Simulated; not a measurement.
# Magnetic state of Cs2CuCl4 from several starts, part 2 of 3

Aim: find out whether Cs2CuCl4 carries moments, and which collinear order costs least.

Plane-wave spin-polarised DFT; first run at PBEsol with U = 6 eV on Cu d; each input names its own settings.

So far, largest site moment (μB): step 2 (start 1: ferro ++++) 0.476.

### Step 3. Start 2: antiferro +−+−

Level of this step: PBEsol with U = 6 eV on Cu d; plane-wave spin-polarised DFT, collinear, default PAW files, self-consistent single point.

Now an order with opposed moments, at the same cutoff and smearing.

The shells start from the occupation matrices of the lowest run so far, in the hope that the orders share one orbital state.

Contents of input.yaml:

```yaml
crystal:
  lattice:
    - [9.719, 0.0, 0.0]
    - [0.0, 7.658, 0.0]
    - [0.0, 0.0, 12.358]
  atoms:
    - { symbol: Cs, position: [0.9935, 0.75, 0.3263] }
    - { symbol: Cs, position: [0.5065, 0.25, 0.8263] }
    - { symbol: Cs, position: [0.4935, 0.75, 0.1737] }
    - { symbol: Cs, position: [0.0065, 0.25, 0.6737] }
    - { symbol: Cs, position: [0.1317, 0.25, 0.1018] }
    - { symbol: Cs, position: [0.3683, 0.75, 0.6018] }
    - { symbol: Cs, position: [0.6317, 0.25, 0.3982] }
    - { symbol: Cs, position: [0.8683, 0.75, 0.8982] }
    - { symbol: Cu, position: [0.232, 0.25, 0.4178], spin: 1.0 }
    - { symbol: Cu, position: [0.268, 0.75, 0.9178], spin: -1.0 }
    - { symbol: Cu, position: [0.732, 0.25, 0.0822], spin: 1.0 }
    - { symbol: Cu, position: [0.768, 0.75, 0.5822], spin: -1.0 }
    - { symbol: Cl, position: [0.334, 0.25, 0.5745] }
    - { symbol: Cl, position: [0.166, 0.75, 0.0745] }
    - { symbol: Cl, position: [0.834, 0.25, 0.9255] }
    - { symbol: Cl, position: [0.666, 0.75, 0.4255] }
    - { symbol: Cl, position: [0.294, 0.0, 0.35] }
    - { symbol: Cl, position: [0.206, 0.0, 0.85] }
    - { symbol: Cl, position: [0.794, 0.5, 0.15] }
    - { symbol: Cl, position: [0.706, 0.5, 0.65] }
    - { symbol: Cl, position: [0.706, 0.0, 0.65] }
    - { symbol: Cl, position: [0.794, 0.0, 0.15] }
    - { symbol: Cl, position: [0.206, 0.5, 0.85] }
    - { symbol: Cl, position: [0.294, 0.5, 0.35] }
    - { symbol: Cl, position: [0.003, 0.25, 0.3935] }
    - { symbol: Cl, position: [0.497, 0.75, 0.8935] }
    - { symbol: Cl, position: [0.503, 0.25, 0.1065] }
    - { symbol: Cl, position: [0.997, 0.75, 0.6065] }
magnetization:
  spin_polarized: true
kpoints:
  mp_grid: { grid: [4, 4, 4] }
hamiltonian:
  xc: pbesol
  hubbard:
    occupation_matrices:
      a8_more:
        matrix:
          - [0.9954, 0.0007, 0.0, -0.0002, 0.0]
          - [0.0007, 0.9956, 0.0, 0.0007, 0.0]
          - [0.0, 0.0, 0.9957, 0.0, -0.0008]
          - [-0.0002, 0.0007, 0.0, 0.9946, 0.0]
          - [0.0, 0.0, -0.0008, 0.0, 0.9965]
      a8_less:
        matrix:
          - [0.9449, 0.0709, 0.0, -0.1207, 0.0]
          - [0.0709, 0.8972, 0.0, 0.1694, 0.0]
          - [0.0, 0.0, 0.9952, 0.0, -0.0012]
          - [-0.1207, 0.1694, 0.0, 0.7036, 0.0]
          - [0.0, 0.0, -0.0012, 0.0, 0.9961]
      a9_more:
        matrix:
          - [0.9954, -0.0007, 0.0, -0.0002, 0.0]
          - [-0.0007, 0.9956, 0.0, -0.0007, 0.0]
          - [0.0, 0.0, 0.9957, 0.0, 0.0008]
          - [-0.0002, -0.0007, 0.0, 0.9946, 0.0]
          - [0.0, 0.0, 0.0008, 0.0, 0.9965]
      a9_less:
        matrix:
          - [0.9449, -0.0709, 0.0, -0.1207, 0.0]
          - [-0.0709, 0.8972, 0.0, -0.1694, 0.0]
          - [0.0, 0.0, 0.9952, 0.0, 0.0012]
          - [-0.1207, -0.1694, 0.0, 0.7036, 0.0]
          - [0.0, 0.0, 0.0012, 0.0, 0.9961]
      a10_more:
        matrix:
          - [0.9954, -0.0007, 0.0, -0.0002, 0.0]
          - [-0.0007, 0.9956, 0.0, -0.0007, 0.0]
          - [0.0, 0.0, 0.9957, 0.0, 0.0008]
          - [-0.0002, -0.0007, 0.0, 0.9946, 0.0]
          - [0.0, 0.0, 0.0008, 0.0, 0.9965]
      a10_less:
        matrix:
          - [0.9449, -0.0709, 0.0, -0.1207, 0.0]
          - [-0.0709, 0.8972, 0.0, -0.1694, 0.0]
          - [0.0, 0.0, 0.9952, 0.0, 0.0012]
          - [-0.1207, -0.1694, 0.0, 0.7036, 0.0]
          - [0.0, 0.0, 0.0012, 0.0, 0.9961]
      a11_more:
        matrix:
          - [0.9954, 0.0007, 0.0, -0.0002, 0.0]
          - [0.0007, 0.9956, 0.0, 0.0007, 0.0]
          - [0.0, 0.0, 0.9957, 0.0, -0.0008]
          - [-0.0002, 0.0007, 0.0, 0.9946, 0.0]
          - [0.0, 0.0, -0.0008, 0.0, 0.9965]
      a11_less:
        matrix:
          - [0.9449, 0.0709, 0.0, -0.1207, 0.0]
          - [0.0709, 0.8972, 0.0, 0.1694, 0.0]
          - [0.0, 0.0, 0.9952, 0.0, -0.0012]
          - [-0.1207, 0.1694, 0.0, 0.7036, 0.0]
          - [0.0, 0.0, -0.0012, 0.0, 0.9961]
    sites:
      - { site: 8, l: d, u_eff: 6.0, starting_ns: [{ spin: up, occupation_matrix: a8_more }, { spin: down, occupation_matrix: a8_less }] }
      - { site: 9, l: d, u_eff: 6.0, starting_ns: [{ spin: up, occupation_matrix: a9_less }, { spin: down, occupation_matrix: a9_more }] }
      - { site: 10, l: d, u_eff: 6.0, starting_ns: [{ spin: up, occupation_matrix: a10_more }, { spin: down, occupation_matrix: a10_less }] }
      - { site: 11, l: d, u_eff: 6.0, starting_ns: [{ spin: up, occupation_matrix: a11_less }, { spin: down, occupation_matrix: a11_more }] }
scf:
  occupations: { method: fermi_dirac, width: 0.1 }
  lower_state_search: "off"
checkpoint:
  write: ground.run
  compress: false
  write_wavefunctions: false
  write_every: 100000
```

Run with:

```console
dft run input.yaml --threads 32 --pin off --max-ram 92160MiB --backend cuda --events-out ev --progress --plain --runs-dir out --max-vram 78GiB
```

Numbers of over 12 decimals in the logs are rounded to 6 here.

Output:

```text
[...]
Crystal: 28 atoms, lattice volume = 919.782 Å³
Basis set: ecut = 420 eV, 18005 PW (Γ)
Bands: 160, of which v1, the nominal top of the filled ones, is band 130 counted from 1 (129 counted from 0)
Symmetry: 4 space group operations
[...]
k-points: 27 of 64 (time reversal used)
[...]
Starting moments: Σ|m| = 4 μB on 4 of 28 sites
Starting magnetic order: antiferromagnet; an inversion exchanges its spin sublattices: spin-degenerate at every k-point
[...]
SCF iter   1: F=—  HF=-88056.678238 eV  |F-HF|=—  |Δ(HF+E_count)|=         —  Δρ=2.44e-2 (↑2.44e-2 ↓2.44e-2)  dr2=2.07e1  dr2_m=2.50e0  M=-0.000 μB ∫|m|=3.747 μB  β_m=0.30  ethr=3.10e-3  ⟨swp⟩=7.0  Hψ=34930  notcnv=0  defer=987
[...]
SCF iter   2: F=—  HF=-88052.394073 eV  |F-HF|=—  |Δ(HF+E_count)|=    4.28e0  Δρ=1.51e-2 (↑1.51e-2 ↓1.51e-2)  dr2=9.22e0  dr2_m=8.21e-1  M=0.000 μB ∫|m|=3.968 μB  β_m=0.30  ethr=3.10e-3  ⟨swp⟩=3.3  Hψ=14076  notcnv=0  defer=1162
[...]
SCF iter   6: F=—  HF=-88049.006324 eV  |F-HF|=—  |Δ(HF+E_count)|=   3.86e-2  Δρ=1.40e-3 (↑1.40e-3 ↓1.40e-3)  dr2=3.18e-2  dr2_m=8.81e-3  M=-0.000 μB ∫|m|=4.128 μB  β_m=0.30  ethr=1.80e-5  ⟨swp⟩=2.9  Hψ=16668  notcnv=0  defer=1204
[...]
spin-set hold released at iteration 6 (site moments contracting): the magnetisation degrees of freedom join the quasi-Newton model from the next iteration; the mixer history was flushed
SCF iter   7: F=—  HF=-88049.021357 eV  |F-HF|=—  |Δ(HF+E_count)|=   1.50e-2  Δρ=8.22e-4 (↑8.22e-4 ↓8.22e-4)  dr2=1.05e-2  dr2_m=3.24e-3  M=0.000 μB ∫|m|=4.134 μB  β_m=0.57  ethr=1.22e-5  ⟨swp⟩=2.0  Hψ=7952  notcnv=0  defer=1204
[...]
SCF iter  11: F=—  HF=-88049.041307 eV  |F-HF|=—  |Δ(HF+E_count)|=   1.01e-4  Δρ=3.99e-5 (↑3.92e-5 ↓3.99e-5)  dr2=3.53e-5  dr2_m=5.07e-6  M=0.000 μB ∫|m|=4.146 μB  β_m=0.92  ethr=4.29e-8  ⟨swp⟩=2.0  Hψ=12284  notcnv=0  defer=1216
[...]
SCF iter  14: F=—  HF=-88049.042240 eV  |F-HF|=—  |Δ(HF+E_count)|=   2.00e-7  Δρ=8.72e-6 (↑7.95e-6 ↓8.72e-6)  dr2=1.49e-6  dr2_m=9.27e-8  M=-0.000 μB ∫|m|=4.145 μB  β_m=0.61  ethr=3.64e-10  ⟨swp⟩=2.0  Hψ=14552  notcnv=0  defer=1216
[...]
SCF iter  16: F=-88049.042240 eV  HF=-88049.042240 eV  |F-HF|=2.86e-8  |Δ(HF+E_count)|=   3.96e-8  Δρ=1.37e-6 (↑1.37e-6 ↓8.24e-7)  dr2=2.63e-8  dr2_m=1.83e-9  M=-0.000 μB ∫|m|=4.145 μB  ethr=3.85e-11  ⟨swp⟩=3.0  Hψ=17556  notcnv=0
SCF 1 converged in 16 iterations: F = -88049.042240 eV  dr2 = 2.63e-8
[...]
SCF converged after 16 iterations
Magnetization: -0.0000 μB (130.0000 up, 130.0000 down)
Absolute magnetization: 4.1058 μB (∫|ρ↑−ρ↓|, with the PAW one-centre terms)
[...]
Per-site moments (μB) at R_I (Å): [(0.00283539, 1.406993), (-0.00283528, 1.406993), (0.00283539, 1.406993), (-0.00283528, 1.406993), (0.00120474, 1.488767), (-0.00120468, 1.488767), (0.00120474, 1.488767), (-0.00120468, 1.488767), (0.474952, 0.897170), (-0.474966, 0.897170), (0.474952, 0.897170), (-0.474966, 0.897170), (0.083880, 0.897392), (-0.083878, 0.897392), (0.083880, 0.897392), (-0.08 [...]
Free energy (F): -88049.042240 eV
[...]
Internal energy: -88049.002480 eV  (E = F + TS)
E sigma→0 (E₀):  -88049.022360 eV
Entropy (-TS):   -0.039760 eV (-1.420 meV/atom)
Fermi energy:    2.610342 eV
[...]
--- Specified on-site occupations, and those of the state reported ---
  electrons in the specified blocks: 38.0592 specified, 38.0620 found
  site 10 (l=d) ↓: largest change of an orbital's occupation 0.0013; electrons 4.5370 specified, 4.5380 found; spectral distance 0.0008
[...]
site 11 (l=d) ↑: largest change of an orbital's occupation 0.0013; electrons 4.5370 specified, 4.5380 found; spectral distance 0.0008
[...]
Occupation matrices written to <dir>
```

The job ended after 6.3 s (1 × NVIDIA GB200 with 32 threads of Arm Neoverse V2, shared host; peak memory 2.2 GiB).

Site moment by element, in μB:

```tsv
element	atoms	mean	spread (r.m.s.)	least	largest
Cs	8	0.000	0.002	-0.003	0.003
Cu	4	0.000	0.475	-0.475	0.475
Cl	16	0.000	0.081	-0.084	0.084
```

The atoms farthest from the mean of their element:

```tsv
atom	x, y, z (Å)	site moment (μB)
Cu12	7.46, 5.74, 7.19	-0.475
Cu11	7.11, 1.91, 1.02	0.475
Cu10	2.60, 5.74, 11.34	-0.475
Cu9	2.25, 1.91, 5.16	0.475
Cl16	6.47, 5.74, 5.26	-0.084
Cl14	1.61, 5.74, 0.92	-0.084
Cl15	8.11, 1.91, 11.44	0.084
Cl13	3.25, 1.91, 7.10	0.084
```

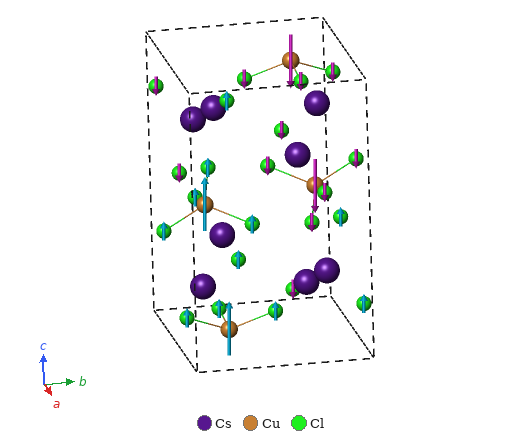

Site moment as arrows, the longest 0.475 μB. Up and down stand for the sign. Arrows give size and sign along the axis of quantisation, drawn up and down the page. Each arrow also spans its atom, so small moments look longer than they are. The two directions have two colours. Some periodic images of atoms are drawn too.

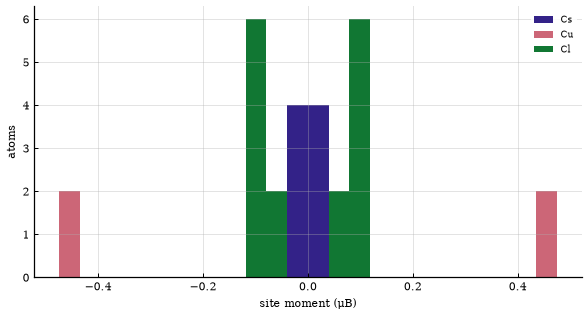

Site moment as a stacked histogram.

The run ends antiferromagnetic, with moments up to 0.475 μB, 0.187 meV an atom below the first run in free energy.

### Step 4. Start 3: antiferro ++−−

The density is converged from the given moments; the state reached depends on that start.

To compare like with like, the orbital state of the lowest run so far is carried over.

Contents of input.yaml:

```yaml
crystal:
  lattice:
    - [9.719, 0.0, 0.0]
    - [0.0, 7.658, 0.0]
    - [0.0, 0.0, 12.358]
  atoms:
    - { symbol: Cs, position: [0.9935, 0.75, 0.3263] }
    - { symbol: Cs, position: [0.5065, 0.25, 0.8263] }
    - { symbol: Cs, position: [0.4935, 0.75, 0.1737] }
    - { symbol: Cs, position: [0.0065, 0.25, 0.6737] }
    - { symbol: Cs, position: [0.1317, 0.25, 0.1018] }
    - { symbol: Cs, position: [0.3683, 0.75, 0.6018] }
    - { symbol: Cs, position: [0.6317, 0.25, 0.3982] }
    - { symbol: Cs, position: [0.8683, 0.75, 0.8982] }
    - { symbol: Cu, position: [0.232, 0.25, 0.4178], spin: 1.0 }
    - { symbol: Cu, position: [0.268, 0.75, 0.9178], spin: 1.0 }
    - { symbol: Cu, position: [0.732, 0.25, 0.0822], spin: -1.0 }
    - { symbol: Cu, position: [0.768, 0.75, 0.5822], spin: -1.0 }
    - { symbol: Cl, position: [0.334, 0.25, 0.5745] }
    - { symbol: Cl, position: [0.166, 0.75, 0.0745] }
    - { symbol: Cl, position: [0.834, 0.25, 0.9255] }
    - { symbol: Cl, position: [0.666, 0.75, 0.4255] }
    - { symbol: Cl, position: [0.294, 0.0, 0.35] }
    - { symbol: Cl, position: [0.206, 0.0, 0.85] }
    - { symbol: Cl, position: [0.794, 0.5, 0.15] }
    - { symbol: Cl, position: [0.706, 0.5, 0.65] }
    - { symbol: Cl, position: [0.706, 0.0, 0.65] }
    - { symbol: Cl, position: [0.794, 0.0, 0.15] }
    - { symbol: Cl, position: [0.206, 0.5, 0.85] }
    - { symbol: Cl, position: [0.294, 0.5, 0.35] }
    - { symbol: Cl, position: [0.003, 0.25, 0.3935] }
    - { symbol: Cl, position: [0.497, 0.75, 0.8935] }
    - { symbol: Cl, position: [0.503, 0.25, 0.1065] }
    - { symbol: Cl, position: [0.997, 0.75, 0.6065] }
magnetization:
  spin_polarized: true
kpoints:
  mp_grid: { grid: [4, 4, 4] }
hamiltonian:
  xc: pbesol
  hubbard:
    occupation_matrices:
      a8_more:
        matrix:
          - [0.9953, 0.0008, 0.0, -0.0003, 0.0]
          - [0.0008, 0.9956, 0.0, 0.0007, 0.0]
          - [0.0, 0.0, 0.9956, 0.0, -0.0008]
          - [-0.0003, 0.0007, 0.0, 0.9945, 0.0]
          - [0.0, 0.0, -0.0008, 0.0, 0.9965]
      a8_less:
        matrix:
          - [0.9446, 0.0711, 0.0, -0.1209, 0.0]
          - [0.0711, 0.8972, 0.0, 0.1692, 0.0]
          - [0.0, 0.0, 0.9952, 0.0, -0.0011]
          - [-0.1209, 0.1692, 0.0, 0.7048, 0.0]
          - [0.0, 0.0, -0.0011, 0.0, 0.9962]
      a9_more:
        matrix:
          - [0.9953, -0.0008, 0.0, -0.0003, 0.0]
          - [-0.0008, 0.9956, 0.0, -0.0007, 0.0]
          - [0.0, 0.0, 0.9956, 0.0, 0.0008]
          - [-0.0003, -0.0007, 0.0, 0.9945, 0.0]
          - [0.0, 0.0, 0.0008, 0.0, 0.9965]
      a9_less:
        matrix:
          - [0.9446, -0.0711, 0.0, -0.1209, 0.0]
          - [-0.0711, 0.8972, 0.0, -0.1692, 0.0]
          - [0.0, 0.0, 0.9952, 0.0, 0.0011]
          - [-0.1209, -0.1692, 0.0, 0.7048, 0.0]
          - [0.0, 0.0, 0.0011, 0.0, 0.9962]
      a10_more:
        matrix:
          - [0.9953, -0.0008, 0.0, -0.0003, 0.0]
          - [-0.0008, 0.9956, 0.0, -0.0007, 0.0]
          - [0.0, 0.0, 0.9956, 0.0, 0.0008]
          - [-0.0003, -0.0007, 0.0, 0.9945, 0.0]
          - [0.0, 0.0, 0.0008, 0.0, 0.9965]
      a10_less:
        matrix:
          - [0.9446, -0.0711, 0.0, -0.1209, 0.0]
          - [-0.0711, 0.8972, 0.0, -0.1692, 0.0]
          - [0.0, 0.0, 0.9952, 0.0, 0.0011]
          - [-0.1209, -0.1692, 0.0, 0.7048, 0.0]
          - [0.0, 0.0, 0.0011, 0.0, 0.9962]
      a11_more:
        matrix:
          - [0.9953, 0.0008, 0.0, -0.0003, 0.0]
          - [0.0008, 0.9956, 0.0, 0.0007, 0.0]
          - [0.0, 0.0, 0.9956, 0.0, -0.0008]
          - [-0.0003, 0.0007, 0.0, 0.9945, 0.0]
          - [0.0, 0.0, -0.0008, 0.0, 0.9965]
      a11_less:
        matrix:
          - [0.9446, 0.0711, 0.0, -0.1209, 0.0]
          - [0.0711, 0.8972, 0.0, 0.1692, 0.0]
          - [0.0, 0.0, 0.9952, 0.0, -0.0011]
          - [-0.1209, 0.1692, 0.0, 0.7048, 0.0]
          - [0.0, 0.0, -0.0011, 0.0, 0.9962]
    sites:
      - { site: 8, l: d, u_eff: 6.0, starting_ns: [{ spin: up, occupation_matrix: a8_more }, { spin: down, occupation_matrix: a8_less }] }
      - { site: 9, l: d, u_eff: 6.0, starting_ns: [{ spin: up, occupation_matrix: a9_more }, { spin: down, occupation_matrix: a9_less }] }
      - { site: 10, l: d, u_eff: 6.0, starting_ns: [{ spin: up, occupation_matrix: a10_less }, { spin: down, occupation_matrix: a10_more }] }
      - { site: 11, l: d, u_eff: 6.0, starting_ns: [{ spin: up, occupation_matrix: a11_less }, { spin: down, occupation_matrix: a11_more }] }
scf:
  occupations: { method: fermi_dirac, width: 0.1 }
  lower_state_search: "off"
checkpoint:
  write: ground.run
  compress: false
  write_wavefunctions: false
  write_every: 100000
```

Output:

```text
[...]
Crystal: 28 atoms, lattice volume = 919.782 Å³
Basis set: ecut = 420 eV, 18005 PW (Γ)
Bands: 160, of which v1, the nominal top of the filled ones, is band 130 counted from 1 (129 counted from 0)
Symmetry: 4 space group operations
[...]
k-points: 27 of 64 (time reversal used)
[...]
Free energy (F): -88049.036659 eV
[...]
Internal energy: -88048.995415 eV  (E = F + TS)
E sigma→0 (E₀):  -88049.016037 eV
Entropy (-TS):   -0.041244 eV (-1.473 meV/atom)
Fermi energy:    2.605666 eV
[...]
--- Specified on-site occupations, and those of the state reported ---
  electrons in the specified blocks: 38.0620 specified, 38.0589 found
[...]
Occupation matrices written to <dir>
[key lines of the parts left out:]
SCF converged after 15 iterations
Magnetization: -0.0000 μB (130.0000 up, 130.0000 down)
```

It took 7.9 s on 1 × NVIDIA GB200 with 32 threads; peak memory 2.2 GiB.

Site moment by element, in μB:

```tsv
element	atoms	mean	spread (r.m.s.)	least	largest
Cs	8	0.000	0.002	-0.003	0.003
Cu	4	0.000	0.476	-0.476	0.476
Cl	16	0.000	0.082	-0.086	0.086
```

The atoms farthest from the mean of their element:

```tsv
atom	x, y, z (Å)	site moment (μB)
Cu12	7.46, 5.74, 7.19	-0.476
Cu11	7.11, 1.91, 1.02	-0.476
Cu10	2.60, 5.74, 11.34	0.476
Cu9	2.25, 1.91, 5.16	0.476
Cl15	8.11, 1.91, 11.44	-0.086
Cl16	6.47, 5.74, 5.26	-0.086
Cl13	3.25, 1.91, 7.10	0.086
Cl14	1.61, 5.74, 0.92	0.086
```

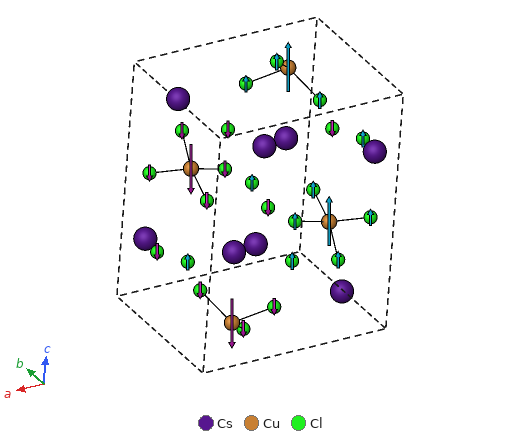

Site moment as arrows, the longest 0.476 μB. Up and down stand for the sign. Arrows give size and sign along the axis of quantisation, drawn up and down the page. Each arrow also spans its atom, so small moments look longer than they are. The two directions have two colours. Some periodic images of atoms are drawn too.

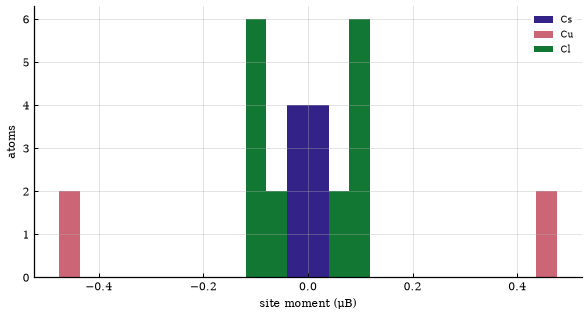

Site moment as a stacked histogram.

The run ends antiferromagnetic, with moments up to 0.476 μB.

### Step 5. Start 4: antiferro +−−+

A self-consistent run from these starting moments shows which magnetic state they lead to.

The shells start from the occupation matrices of the lowest run so far, in the hope that the orders share one orbital state.

Changes to input.yaml since step 4:

```diff
@@ -15,5 +15,5 @@
     - { symbol: Cu, position: [0.232, 0.25, 0.4178], spin: 1.0 }
-    - { symbol: Cu, position: [0.268, 0.75, 0.9178], spin: 1.0 }
+    - { symbol: Cu, position: [0.268, 0.75, 0.9178], spin: -1.0 }
     - { symbol: Cu, position: [0.732, 0.25, 0.0822], spin: -1.0 }
-    - { symbol: Cu, position: [0.768, 0.75, 0.5822], spin: -1.0 }
+    - { symbol: Cu, position: [0.768, 0.75, 0.5822], spin: 1.0 }
     - { symbol: Cl, position: [0.334, 0.25, 0.5745] }
@@ -100,5 +100,5 @@
       - { site: 8, l: d, u_eff: 6.0, starting_ns: [{ spin: up, occupation_matrix: a8_more }, { spin: down, occupation_matrix: a8_less }] }
-      - { site: 9, l: d, u_eff: 6.0, starting_ns: [{ spin: up, occupation_matrix: a9_more }, { spin: down, occupation_matrix: a9_less }] }
+      - { site: 9, l: d, u_eff: 6.0, starting_ns: [{ spin: up, occupation_matrix: a9_less }, { spin: down, occupation_matrix: a9_more }] }
       - { site: 10, l: d, u_eff: 6.0, starting_ns: [{ spin: up, occupation_matrix: a10_less }, { spin: down, occupation_matrix: a10_more }] }
-      - { site: 11, l: d, u_eff: 6.0, starting_ns: [{ spin: up, occupation_matrix: a11_less }, { spin: down, occupation_matrix: a11_more }] }
+      - { site: 11, l: d, u_eff: 6.0, starting_ns: [{ spin: up, occupation_matrix: a11_more }, { spin: down, occupation_matrix: a11_less }] }
 scf:
```

Output:

```text
[...]
Crystal: 28 atoms, lattice volume = 919.782 Å³
Basis set: ecut = 420 eV, 18005 PW (Γ)
Bands: 160, of which v1, the nominal top of the filled ones, is band 130 counted from 1 (129 counted from 0)
Symmetry: 4 space group operations
[...]
k-points: 30 of 64
[...]
Starting moments: Σ|m| = 4 μB on 4 of 28 sites
[...]
Free energy (F): -88049.041780 eV
[...]
Internal energy: -88049.001730 eV  (E = F + TS)
E sigma→0 (E₀):  -88049.021755 eV
Entropy (-TS):   -0.040050 eV (-1.430 meV/atom)
Fermi energy:    2.611036 eV
[...]
--- Specified on-site occupations, and those of the state reported ---
  electrons in the specified blocks: 38.0620 specified, 38.0616 found
[...]
Occupation matrices written to <dir>
[key lines of the parts left out:]
SCF converged after 15 iterations
Magnetization: 0.0000 μB (130.0000 up, 130.0000 down)
```

Run time: 5.9 s. Hardware: 1 × NVIDIA GB200 with 32 threads; peak memory 2.2 GiB; 74 s of CPU time.

The run ends antiferromagnetic, with moments up to 0.475 μB, 0.171 meV an atom below the first run in free energy.

(Continued in part 3 of 3.)

[Logs and program files are shortened in this print: banners, set-up blocks, solver, clock and traceback lines can be left out without a mark of their own.]

[Logs are printed without paths, hosts, clocks, repeated set-up lines and the standing remarks that a program may print on its own settings, such as how far it seeks lower states.]

[Hosts, paths, dates, database ids (printed as entryN), source tags and the programs' standing remarks are cut or masked in the printed files.]

[Where a cell is said to come from a database of computed structures, the database is the Materials Project.]
